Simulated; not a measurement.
# Sb: single points about a listed cell, part 2 of 2

Aim: see how energy, forces, stress and gap of Sb answer to further strains and shifts, other functionals. Nothing is relaxed unless a step says so.

DFT PBE, scalar-relativistic, plane waves, PAW. Earlier steps stand in the parts before.

## 8. Functional and cell changed: LDA

What differs from the listed cell: strain xx, yy, zz, yz, xz, xy = -3.1, -3.1, -3.1, +0.0, +0.0, +0.0 %.

Contents of input.yaml:

```yaml
crystal:
  lattice:
    - [-1.8138532943, 1.8138532943, 1.8138532943]
    - [1.8138532943, -1.8138532943, 1.8138532943]
    - [1.8138532943, 1.8138532943, -1.8138532943]
  atoms:
    - { symbol: Sb, position: [0.0, 0.0, 0.0] }
basis:
  ecutwfc: 420
kpoints:
  mp_grid: { grid: [16, 16, 16] }
hamiltonian:
  xc: lda
scf:
  occupations: { method: gaussian, width: 0.1 }
output:
  forces: true
  stress: true
  eigenvalues: true
```

The run is started by

```sh
> dft run input.yaml --threads 1 --pin off --max-ram 1331MiB --backend cpu --events-out ev --progress --plain --runs-dir out
```

What it wrote, shortened:

```text
Warning: RAYON_NUM_THREADS=1 ignored (pool sized by the plan → 1); use --threads N
[...]
Pseudopotentials: kind: paw
Pseudopotential: Sb, paw, valence charge 15, recommended cutoff 420 eV (normal), Sb.paw
Functional definition: SPW92
[...]
Crystal: 1 atoms, lattice volume = 23.871 Å³
Basis set: ecut = 420 eV, 459 PW (Γ)
Bands: 12, of which v1, the nominal top of the filled ones, is band 8 counted from 1 (7 counted from 0)
Symmetry: 48 space group operations
Space group: Im-3m (ITA 229), of the structure as read, at distance tolerance 2.9e-5 Å
k-points: 145 of 4096
[...]
SCF iter   1: F=—  HF=-6335.602909 eV  |F-HF|=—  |Δ(HF+E_count)|=         —  Δρ=7.20e-3  dr2=4.91e-3  ethr=1.77e-3  ⟨swp⟩=5.0  Hψ=10253  notcnv=0
[...]
SCF iter   7: F=-6335.600195 eV  HF=-6335.600195 eV  |F-HF|=4.16e-9  |Δ(HF+E_count)|=   3.38e-8  Δρ=4.23e-6  dr2=6.38e-9  ethr=6.67e-10  ⟨swp⟩=4.0  Hψ=4852  notcnv=0
[...]
SCF converged after 7 iterations
Free energy (F): -6335.600195 eV
[...]
E sigma→0 (E₀):  -6335.598712 eV
Entropy (-TS):   -0.002966 eV (-2.966 meV/atom)
Fermi energy:    13.278357 eV
[...]
--- Forces (eV/Å), atoms counted from 1 ---
  atom   1  Sb    -0.00000000     0.00000000     0.00000000
[...]
--- Stress (GPa, compression-positive) ---
        5.344758       0.000000       0.000000
       -0.000000       5.344758      -0.000000
        0.000000       0.000000       5.344758
  P = ⅓ Tr σ = 5.3448 GPa (53.448 kbar)
--- Band table (eV; the first three rows and the last of 145) ---
  k-point 0: bands = ["-15.8880", "-15.8880", "-15.8880", "-15.7784", "-15.7784", "-0.5599", "19.6871", "19.6871", "19.6871", "25.2081", "25.2081", "25.2081"]
[...]
```

Wall time 5.6 s (1 thread of an x86-64 CPU, shared host); peak memory 0.34 GiB.

## 9. Another functional, on a distorted cell: LDA

The change: strain xx, yy, zz, yz, xz, xy = -2.1, -2.1, -2.1, +0.0, +0.0, +0.0 %.

Contents of input.yaml:

```yaml
crystal:
  lattice:
    - [-1.832286002, 1.832286002, 1.832286002]
    - [1.832286002, -1.832286002, 1.832286002]
    - [1.832286002, 1.832286002, -1.832286002]
  atoms:
    - { symbol: Sb, position: [0.0, 0.0, 0.0] }
basis:
  ecutwfc: 420
kpoints:
  mp_grid: { grid: [16, 16, 16] }
hamiltonian:
  xc: lda
scf:
  occupations: { method: gaussian, width: 0.1 }
output:
  forces: true
  stress: true
  eigenvalues: true
  populations: true
```

The run is started by

```sh
> dft run input.yaml --threads 1 --pin off --max-ram 1331MiB --backend cpu --events-out ev --progress --plain --runs-dir out
```

What it wrote, shortened:

```text
Warning: RAYON_NUM_THREADS=1 ignored (pool sized by the plan → 1); use --threads N
[...]
[... 3 set-up lines as earlier in the session ...]
[...]
Crystal: 1 atoms, lattice volume = 24.606 Å³
Basis set: ecut = 420 eV, 459 PW (Γ)
Bands: 12, of which v1, the nominal top of the filled ones, is band 8 counted from 1 (7 counted from 0)
[... 2 set-up lines as earlier in the session ...]
k-points: 145 of 4096
[...]
SCF iter   1: F=—  HF=-6335.621198 eV  |F-HF|=—  |Δ(HF+E_count)|=         —  Δρ=7.05e-3  dr2=4.88e-3  ethr=1.77e-3  ⟨swp⟩=5.0  Hψ=10200  notcnv=0
[...]
SCF iter   7: F=-6335.618401 eV  HF=-6335.618401 eV  |F-HF|=2.96e-8  |Δ(HF+E_count)|=   5.12e-7  Δρ=9.62e-6  dr2=2.70e-8  ethr=6.67e-10  ⟨swp⟩=4.5  Hψ=7837  notcnv=0
[...]
SCF converged after 7 iterations
Free energy (F): -6335.618401 eV
[...]
E sigma→0 (E₀):  -6335.616806 eV
Entropy (-TS):   -0.003190 eV (-3.190 meV/atom)
Fermi energy:    12.732394 eV
[...]
--- Forces (eV/Å), atoms counted from 1 ---
  atom   1  Sb    -0.00000000     0.00000000     0.00000000
[...]
--- Stress (GPa, compression-positive) ---
        2.660557       0.000000       0.000000
       -0.000000       2.660557      -0.000000
        0.000000      -0.000000       2.660557
  P = ⅓ Tr σ = 2.6606 GPa (26.606 kbar)
--- Band table (eV; the first three rows and the last of 145) ---
  k-point 0: bands = ["-16.3991", "-16.3991", "-16.3991", "-16.3003", "-16.3003", "-0.8318", "18.8873", "18.8873", "18.8873", "24.6129", "24.6129", "24.6129"]
[...]
--- Löwdin populations: 1 site ---
  site symbol       q [e]
     0     Sb     14.9423
  spilling = 0.003847 (of n_electrons = 15.000000)
```

Wall time 6.9 s (1 thread of an x86-64 CPU, shared host); peak memory 0.34 GiB.

Site by site:

```csv
atom,Löwdin electrons
Sb1,14.94
```

## 10. Functional and cell changed: PBEsol

Against the listed cell: strain xx, yy, zz, yz, xz, xy = -2.4, -2.4, -2.4, +0.0, +0.0, +0.0 %.

Contents of input.yaml:

```yaml
crystal:
  lattice:
    - [-1.8262041441, 1.8262041441, 1.8262041441]
    - [1.8262041441, -1.8262041441, 1.8262041441]
    - [1.8262041441, 1.8262041441, -1.8262041441]
  atoms:
    - { symbol: Sb, position: [0.0, 0.0, 0.0] }
basis:
  ecutwfc: 420
kpoints:
  mp_grid: { grid: [16, 16, 16] }
hamiltonian:
  xc: pbesol
scf:
  occupations: { method: gaussian, width: 0.1 }
output:
  forces: true
  stress: true
  eigenvalues: true
```

The run is started by

```sh
> dft run input.yaml --threads 1 --pin off --max-ram 1331MiB --backend cpu --events-out ev --progress --plain --runs-dir out
```

What it wrote, shortened:

```text
Warning: RAYON_NUM_THREADS=1 ignored (pool sized by the plan → 1); use --threads N
[...]
[... 2 set-up lines as earlier in the session ...]
Functional definition: PBEsol
[...]
Crystal: 1 atoms, lattice volume = 24.362 Å³
Basis set: ecut = 420 eV, 459 PW (Γ), exchange–correlation on 48×48×48 points (8 copies of the dense FFT grid, shifted against one another)
Bands: 12, of which v1, the nominal top of the filled ones, is band 8 counted from 1 (7 counted from 0)
[... 2 set-up lines as earlier in the session ...]
k-points: 145 of 4096
[...]
SCF iter   1: F=—  HF=-6407.885918 eV  |F-HF|=—  |Δ(HF+E_count)|=         —  Δρ=2.58e-3  dr2=7.24e-4  ethr=1.77e-3  ⟨swp⟩=5.0  Hψ=10133  notcnv=0
[...]
SCF iter   7: F=-6407.884958 eV  HF=-6407.884958 eV  |F-HF|=6.00e-9  |Δ(HF+E_count)|=   1.53e-7  Δρ=4.36e-6  dr2=4.97e-9  ethr=6.67e-10  ⟨swp⟩=6.1  Hψ=7788  notcnv=0
[...]
SCF converged after 7 iterations
Free energy (F): -6407.884958 eV
[...]
E sigma→0 (E₀):  -6407.883478 eV
Entropy (-TS):   -0.002961 eV (-2.961 meV/atom)
Fermi energy:    13.093968 eV
[...]
--- Forces (eV/Å), atoms counted from 1 ---
  atom   1  Sb    -0.00000000     0.00000000     0.00000000
[...]
--- Stress (GPa, compression-positive) ---
        4.897581      -0.000000      -0.000000
       -0.000000       4.897581       0.000000
       -0.000000       0.000000       4.897581
  P = ⅓ Tr σ = 4.8976 GPa (48.976 kbar)
--- Band table (eV; the first three rows and the last of 145) ---
  k-point 0: bands = ["-16.0931", "-16.0931", "-16.0931", "-15.9921", "-15.9921", "-0.5488", "19.4349", "19.4349", "19.4349", "24.9049", "24.9049", "24.9049"]
[...]
```

It took 4.7 s on 1 thread of an x86-64 CPU, shared host; peak memory 0.34 GiB.

## 11. Functional and cell changed: PBEsol

The change: strain xx, yy, zz, yz, xz, xy = +2.5, +2.5, +2.5, +0.0, +0.0, +0.0 %.

Contents of input.yaml:

```yaml
crystal:
  lattice:
    - [-1.9181618353, 1.9181618353, 1.9181618353]
    - [1.9181618353, -1.9181618353, 1.9181618353]
    - [1.9181618353, 1.9181618353, -1.9181618353]
  atoms:
    - { symbol: Sb, position: [0.0, 0.0, 0.0] }
basis:
  ecutwfc: 420
kpoints:
  mp_grid: { grid: [16, 16, 16] }
hamiltonian:
  xc: pbesol
scf:
  occupations: { method: gaussian, width: 0.1 }
output:
  forces: true
  stress: true
  eigenvalues: true
  write_density: true
  write_potential: true
  elf: true
  volumetric_format: npy
```

The run is started by

```sh
> dft run input.yaml --threads 1 --pin off --max-ram 1331MiB --backend cpu --events-out ev --progress --plain --runs-dir out
```

What it wrote, shortened:

```text
Warning: RAYON_NUM_THREADS=1 ignored (pool sized by the plan → 1); use --threads N
[...]
[... 3 set-up lines as earlier in the session ...]
[...]
Crystal: 1 atoms, lattice volume = 28.230 Å³
Basis set: ecut = 420 eV, 555 PW (Γ), exchange–correlation on 48×48×48 points (8 copies of the dense FFT grid, shifted against one another)
Bands: 12, of which v1, the nominal top of the filled ones, is band 8 counted from 1 (7 counted from 0)
[... 2 set-up lines as earlier in the session ...]
k-points: 145 of 4096
[...]
SCF iter   1: F=—  HF=-6407.872475 eV  |F-HF|=—  |Δ(HF+E_count)|=         —  Δρ=2.27e-3  dr2=6.41e-4  ethr=1.77e-3  ⟨swp⟩=5.1  Hψ=10116  notcnv=0
[...]
SCF iter   6: F=-6407.871478 eV  HF=-6407.871478 eV  |F-HF|=7.67e-8  |Δ(HF+E_count)|=   2.80e-8  Δρ=1.58e-5  dr2=7.04e-8  ethr=6.67e-10  ⟨swp⟩=9.2  Hψ=11358  notcnv=0
[...]
SCF converged after 6 iterations
Free energy (F): -6407.871478 eV
[...]
E sigma→0 (E₀):  -6407.869782 eV
Entropy (-TS):   -0.003392 eV (-3.392 meV/atom)
Fermi energy:    10.635528 eV
[...]
--- Forces (eV/Å), atoms counted from 1 ---
  atom   1  Sb     0.00000000     0.00000000     0.00000000
[...]
--- Stress (GPa, compression-positive) ---
       -4.664324       0.000000       0.000000
       -0.000000      -4.664324      -0.000000
        0.000000       0.000000      -4.664324
  P = ⅓ Tr σ = -4.6643 GPa (-46.643 kbar)
--- Band table (eV; the first three rows and the last of 145) ---
  k-point 0: bands = ["-18.4354", "-18.4354", "-18.4354", "-18.3757", "-18.3757", "-1.7935", "15.8226", "15.8226", "15.8226", "21.7215", "21.7215", "21.7215"]
[...]
```

Wall time 5.8 s (1 thread of an x86-64 CPU, shared host); peak memory 0.34 GiB.

Axes a, b and c in the maps are those of this run's conventional cell (a, b, c = 3.836, 3.836, 3.836 Å).

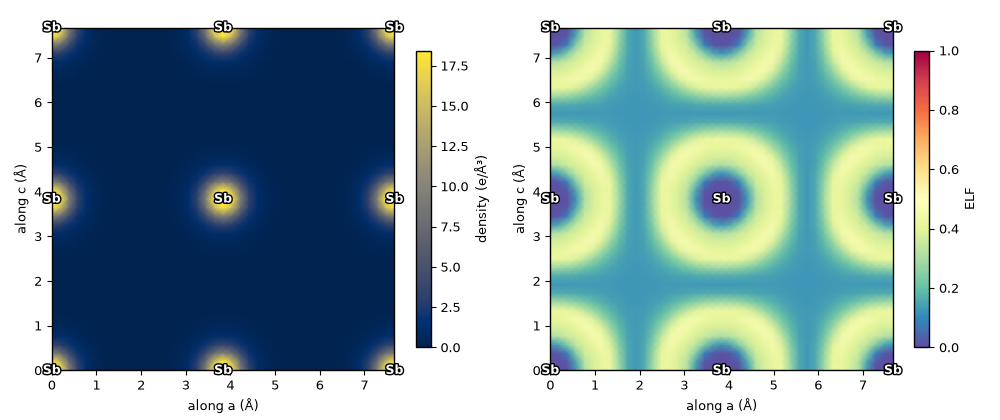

Density (left) and ELF (right) in a lattice plane of the grid's cell (edges 3.84 and 3.84 Å, at 0.000 of the third edge), which holds Sb. Only atoms in the plane are labelled; the density scale stops at 18.44 e/Å³. Both are smooth fields of the valence electrons: close to the nuclei they are not physical.

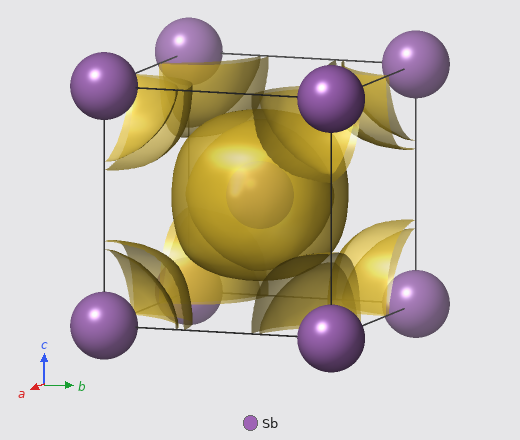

Surface of ELF = 0.42, drawn in one cell.

Outside the cores ELF peaks at 0.48 beside Sb, off the lines to its neighbours, 1.3 Å from Sb.

## 12. All points side by side

The summary covers parts 1 to 2.

```
step                                          case  energy (meV/atom)  pressure (GPa)  largest force (eV/Å)  gap on the mesh (eV)
   2                a distortion of lower symmetry               +0.0            -0.8                  0.00                  0.00
   5          a distortion that keeps the symmetry              -1.9*            -1.9                  0.00                  0.00
   8              functional and cell changed: LDA                n/a             5.3                  0.00                  0.00
   9  another functional, on a distorted cell: LDA                n/a             2.7                  0.00                  0.00
  10           functional and cell changed: PBEsol                n/a             4.9                  0.00                  0.00
  11           functional and cell changed: PBEsol                n/a            -4.7                  0.00                  0.00
```

Energies are counted from step 2, with the smearing taken to zero; a star marks another k mesh, which can shift energies by itself, so starred rows don't rank against the others. Other atoms or functionals have another zero of energy (n/a). A gap of 0.00 means none on the mesh at this level.

**Reading.** The distorted cells of the listed formula and level show no gap on the mesh. The runs treat Sb without spin-orbit coupling.
